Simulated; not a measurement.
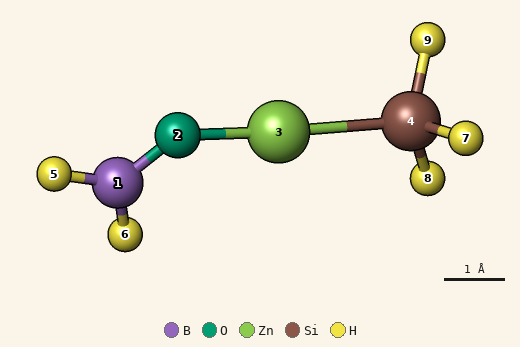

Fig. 1: The input geometry (ball-and-stick view, seen at a tilt; atoms are numbered from 1 in the order of the input). Sticks mark near contacts. Bond lengths as drawn: B–H 1.21 Å, B–O 1.33 Å, H–Si 1.49 Å, O–Zn 1.80 Å and Si–Zn 2.34 Å.

ZnBSiH5O: single-point calculation

ZnBSiH5O, multiplicity 3, computed with UKS CAM-B3LYP/STO-3G.

The geometry comes from this level: PBE0-D4/def2-TZVP. Figures and captions count atoms from 1; the log counts them from 0 in places.

## Log
```
Functional definition: CAM-B3LYP
  name "CAM-B3LYP"
  cite "Yanai, Tew & Handy, Chem. Phys. Lett. 393, 51 (2004) doi:10.1016/j.cplett.2004.06.011"
  cite "Iikura, Tsuneda, Yanai & Hirao, J. Chem. Phys. 115, 3540 (2001) doi:10.1063/1.1383587"
  cite "Becke, Phys. Rev. A 38, 3098 (1988) doi:10.1103/PhysRevA.38.3098"
  cite "Lee, Yang & Parr, Phys. Rev. B 37, 785 (1988) doi:10.1103/PhysRevB.37.785"
  cite "Vosko, Wilk & Nusair, Can. J. Phys. 58, 1200 (1980) doi:10.1139/p80-159"
  parameter alpha = 0.19
  parameter beta = 0.46
  parameter omega = 0.33/bohr
  parameter ac = 0.81
  # Exact exchange under (alpha + beta erf(omega r))/r, Becke's under what is left of 1/r.
  exchange = (1 - alpha - beta)*b88_x + beta*b88_x_sr(omega) + alpha*exact_x + beta*exact_x_lr(omega)
  correlation = (1 - ac)*vwn5_c + ac*lyp_c
460 factors; integrals over basis functions are off by at most 2.2e-4 eV
192 factors; integrals over basis functions are off by at most 2.9e-6 eV
mean field evaluation 1: about -57485.8792 eV, gradient 2.2e2 eV
mean field evaluation 2: about -58082.4235 eV, gradient 9.2e1 eV
mean field evaluation 4: about -57058.2466 eV, gradient 2.6e2 eV
mean field evaluation 8: about -58129.1202 eV, gradient 1.2e2 eV
mean field evaluation 16: about -58409.7479 eV, gradient 8.8e-1 eV
mean field evaluation 32: about -58409.6317 eV, gradient 2.1e-5 eV
mean field -58409.63169166 eV, -2146.5143731981 hartree, gradient 2.1e-6 eV, S^2 2.101873; 6 other end points of the search recorded, 0 dependent functions left out
the calculation of the forces begins
reference -58409.63178949 eV, -2146.5143767934 hartree; 32, 30 occupied and 10, 12 virtual orbitals, 460 factors
Total energy: -58409.63178949 eV, -2146.5143767934 hartree
Atom 0 at     1.323904     2.201956    -1.058459 Å, force     0.701192     0.077694    -0.625809 eV/Å
Atom 1 at     0.361788     1.821873    -0.216013 Å, force    -1.601344    -4.744536     1.153275 eV/Å
Atom 2 at    -0.235922     0.180261     0.221806 Å, force     1.173463     3.160967    -0.847268 eV/Å
Atom 3 at    -1.099366    -1.895579     0.874774 Å, force     0.136445     0.704578    -0.091794 eV/Å
Atom 4 at     1.551690     3.379910    -1.193979 Å, force    -0.263079    -0.917710     0.183582 eV/Å
Atom 5 at     1.972688     1.392244    -1.689318 Å, force    -0.528523     0.800803     0.522036 eV/Å
Atom 6 at    -2.527159    -2.019864     0.475441 Å, force     1.054163    -0.013858     0.361372 eV/Å
Atom 7 at    -0.336975    -3.001199     0.234839 Å, force    -0.542740     0.899728     0.454384 eV/Å
Atom 8 at    -1.010638    -2.059591     2.350900 Å, force    -0.129577     0.032335    -1.109778 eV/Å
Dipole moment:    -0.265817    -0.380816     0.218974 e Å
```

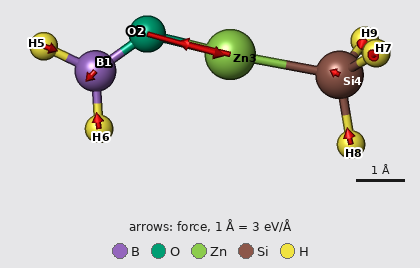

Fig. 2: Forces on the atoms as red arrows (ball-and-stick view, seen at a tilt; atoms are numbered from 1 in the order of the input). The largest act on O2 (5.14 eV/Å); Zn3 (3.48 eV/Å). The geometry is not a stationary point of this energy.

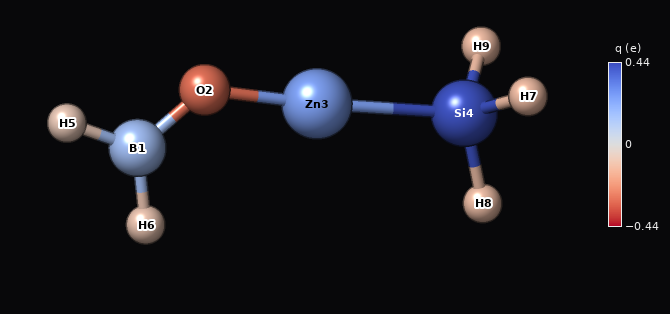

Fig. 3: Mulliken charges, as the colour of each atom (ball-and-stick view, seen at a tilt; atoms are numbered from 1 in the order of the input; Mulliken charges depend strongly on the basis). By element: B +0.15, O −0.29, Zn +0.24, Si +0.42 and H −0.12 to −0.07 e.

This output came from the following input.

## Input file
```yaml
crystal:
  periodic: [false, false, false]
  atoms:
    - {symbol: B, position_ang: [1.323904, 2.201956, -1.058459]}
    - {symbol: O, position_ang: [0.361788, 1.821873, -0.216013]}
    - {symbol: Zn, position_ang: [-0.235922, 0.180261, 0.221806]}
    - {symbol: Si, position_ang: [-1.099366, -1.895579, 0.874774]}
    - {symbol: H, position_ang: [1.551690, 3.379910, -1.193979]}
    - {symbol: H, position_ang: [1.972688, 1.392244, -1.689318]}
    - {symbol: H, position_ang: [-2.527159, -2.019864, 0.475441]}
    - {symbol: H, position_ang: [-0.336975, -3.001199, 0.234839]}
    - {symbol: H, position_ang: [-1.010638, -2.059591, 2.350900]}
basis:
  gaussian: {orbitals: STO-3G}
magnetization: {spin_polarized: true, initial_magnetization: 2}
hamiltonian: {xc: {name: CAM-B3LYP}}
output: {forces: true}
```

Command:
```bash
dft run in.yaml --threads 4 --pin off --events-out ev --progress --plain --max-ram 10444MiB
```

## Key numbers

| quantity | value |
| --- | --- |
| outcome | converged |
| total energy | −58409.6318 eV |
| ⟨S²⟩ | 2.102 |
| SCF solution under orbital rotations | stable |
| largest force (length of the vector) | 5.139 eV/Å |
| dipole moment | 2.47 D |
| hardware | 4 threads of AMD EPYC, 15 GiB of memory available, shared host |
| wall time | 9 s (CPU time 33 s) |
| peak memory | 0.42 GiB |
